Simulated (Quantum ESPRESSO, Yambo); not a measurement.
Related calculations, starting from BeTe (F-43m).

It takes space group F-43m (No. 216, cubic). The conventional cell has a = 5.663 Å, b = 5.663 Å, c = 5.663 Å, α = 90.00°, β = 90.00°, γ = 90.00°. Nearest to Be lie 4 Te at 2.45 Å. Nearest to Te lie 4 Be at 2.45 Å. Farther neighbours and most contacts between anions are not listed.

```
Be Te
1.0
     0.00000    2.83146    2.83146
     2.83146    0.00000    2.83146
     2.83146    2.83146    0.00000
Be Te
1 1
Cartesian
  0.0000 0.0000 0.0000
  4.2472 4.2472 4.2472
```

The cell and positions are those that the Materials Project relaxed with its own functionals (PBE, PBE+U or r2SCAN), kept fixed. Spin-orbit coupling is left out unless a run names it.

G0W0 on PBE (4×4×4 mesh, Godby-Needs plasmon pole) with the screening cutoff raised and the other setting held. Program: Yambo 5.3.0.

| run | 1000 × cutoff^(−3/2) (eV^(−3/2)) | G0W0 gap (eV) |
| --- | --- | --- |
| 149 bands, screening to 442.2 eV | 0.1075 | 2.840 |
| 149 bands, screening to 285.7 eV | 0.2071 | 2.841 |
| 149 bands, screening to 142.9 eV | 0.5854 | 2.840 |
| 149 bands, screening to 88.4 eV | 1.203 | 2.742 |

Fit the values against 1000 × cutoff^(−3/2) by a straight line and predict the withheld run, 149 bands, screening to 353.7 eV (1000 × cutoff^(−3/2) = 0.1503). How good is the prediction?

Least squares: the means are x = 0.5258 and y = 2.816 eV; Σ(x − x̄)(y − ȳ) = -0.06677 and Σ(x − x̄)² = 0.7389, so the slope is -0.09036.

G0W0: 2.863 −0.0904 x eV, with an r.m.s. residual of 0.018 eV. It predicts 2.850 eV; the run gave 2.840 eV, a miss of −0.010 eV, 10 % of the range of the series. The form holds roughly.

With all rows in place the slope between neighbours lies between -0.1588 and +0.006943, so the series is no line and its intercept is not to be trusted.

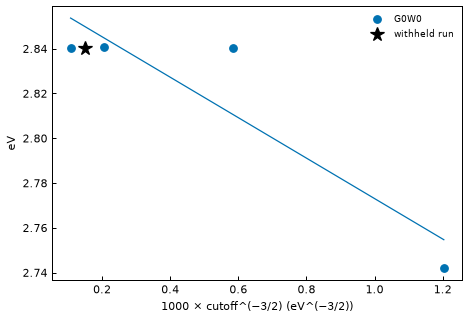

The fit and the withheld run.

Bands and cutoff are coupled, so one setting never gives the basis limit.

Limits: not at the basis limit; no spin-orbit coupling; coarse k mesh.

Measured cost of this study's runs, whether or not they are used above (PBE, BeTe, 2 atoms, cutoff 88 Ry), all on 4 MPI ranks of Arm Neoverse V2, shared host:

| program | run | k-mesh | bands | wall time |
| --- | --- | --- | --- | --- |
| Quantum ESPRESSO's pw.x | SCF | 6×6×6 | – | 5.4 s |
| Quantum ESPRESSO's pw.x | states at fixed density | 4×4×4 | 549 | 82 s |

Each time is that of one step. Some steps read the files of earlier runs, which need not all be listed here.

[Paths, hosts, dates, memory and timing lines, banners, echoed tables and standing remarks are left out of the program output.]

[Logs are printed without paths, hosts, clocks, repeated set-up lines and the standing remarks that a program may print on its own settings, such as how far it seeks lower states.]

[Runs of the session that timed out or met a known fault of the program may be left out.]

[Hosts, paths, dates, database ids (printed as entryN), source tags and the programs' standing remarks are cut or masked in the printed files.]

[This study's Quantum ESPRESSO runs used version 7.5.]
